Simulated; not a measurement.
# B2N2H4F4: single-point calculation

- system: B2N2H4F4, SMILES F[B-]1(F)[NH2+][B-](F)(F)[NH2+]1
- method: RKS BHLYP-D4/def2-TZVPP

The geometry comes from this level: PBE0-D4/def2-TZVP.

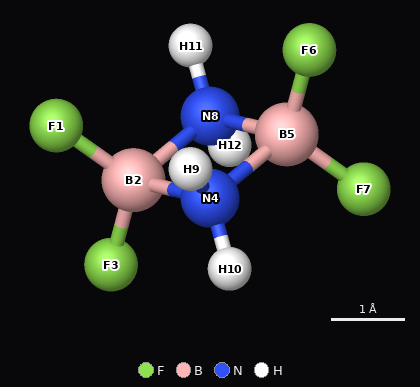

Figure 1. The structure as given in the input (ball-and-stick view, seen at an oblique angle; atoms are numbered from 1 in the order of the input). Bond lengths as drawn: B–F 1.36 Å, B–N 1.60 Å and H–N 1.01 Å.

### The input
```yaml
crystal:
  periodic: [false, false, false]
  atoms:
    - {symbol: F, position_ang: [0.729739, -0.635767, 1.945419]}
    - {symbol: B, position_ang: [0.750946, -0.588213, 0.584158]}
    - {symbol: F, position_ang: [1.741433, -1.300384, -0.022029]}
    - {symbol: N, position_ang: [0.694722, 0.916948, 0.046462]}
    - {symbol: B, position_ang: [-0.737535, 0.578652, -0.579630]}
    - {symbol: F, position_ang: [-1.729504, 1.292103, 0.022638]}
    - {symbol: F, position_ang: [-0.712811, 0.623589, -1.940910]}
    - {symbol: N, position_ang: [-0.682630, -0.925645, -0.039377]}
    - {symbol: H, position_ang: [0.679871, 1.622722, 0.773115]}
    - {symbol: H, position_ang: [1.408048, 1.147126, -0.635106]}
    - {symbol: H, position_ang: [-1.395252, -1.153321, 0.643775]}
    - {symbol: H, position_ang: [-0.670029, -1.632910, -0.764615]}
basis:
  gaussian: {orbitals: def2-TZVPP}
hamiltonian: {xc: {name: BHLYP}, dispersion: d4}
output: {orbitals: {seedname: orbitals}}
```

Run as:
```bash
dft run in.yaml --threads 4 --pin off --events-out ev --progress --plain --max-ram 11315MiB
```

### The program's output
```
Functional definition: BHLYP
  name "BHLYP"
  cite "Becke, J. Chem. Phys. 98, 1372 (1993) doi:10.1063/1.464304"
  cite "Becke, Phys. Rev. A 38, 3098 (1988) doi:10.1103/PhysRevA.38.3098"
  cite "Lee, Yang & Parr, Phys. Rev. B 37, 785 (1988) doi:10.1103/PhysRevB.37.785"
  parameter a = 0.5
  exchange = (1 - a)*b88_x + a*exact_x
  correlation = lyp_c
1692 factors; their error is unknown
mean field evaluation 1: about -15267.7262 eV, gradient 7.2e1 eV
mean field evaluation 2: about -15269.1964 eV, gradient 6.8e1 eV
mean field evaluation 4: about -15275.8335 eV, gradient 1.6e0 eV
mean field evaluation 8: about -15275.8416 eV, gradient 2.2e-2 eV
mean field evaluation 16: about -15275.9529 eV, gradient 3.0e-5 eV
mean field -15275.95292851 eV, -561.3809157099 hartree, gradient 3.0e-5 eV, S^2 0.000000; 0 other end points of the search recorded, 0 dependent functions left out
reference -15275.95310839 eV, -561.3809223206 hartree; 32, 32 occupied and 272, 272 virtual orbitals, 1692 factors
Total energy: -15276.23907178 eV, -561.3914312811 hartree
```

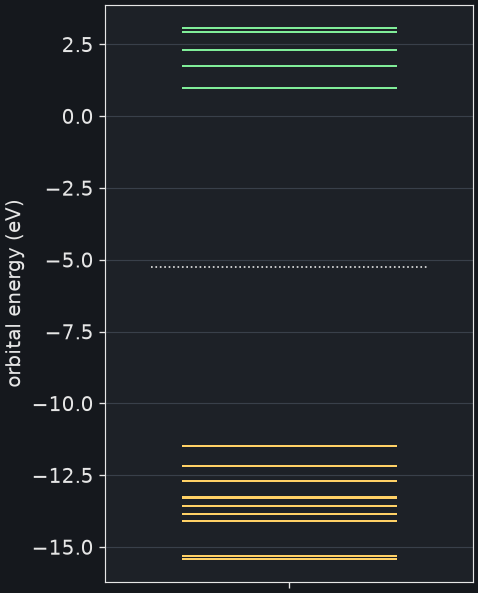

Figure 2. Orbital energies near the frontier; the dotted line parts filled from empty levels, and levels within 0.02 eV of each other stand side by side. Highest filled −11.48 eV, lowest empty 0.98 eV, 12.46 eV apart.

### Results in brief

| quantity | value |
| --- | --- |
| outcome | converged |
| total energy | −15276.2391 eV |
| mean-field energy | −15275.9531 eV |
| dispersion energy | −0.2860 eV |
| SCF solution under orbital rotations | stable |
| HOMO | −11.48 eV |
| LUMO | 0.98 eV |
| hardware | 4 threads of Arm Neoverse V2, 23 GiB of memory available, shared host |
| wall time | 4 s (CPU time 15 s) |
| peak memory | 0.96 GiB |
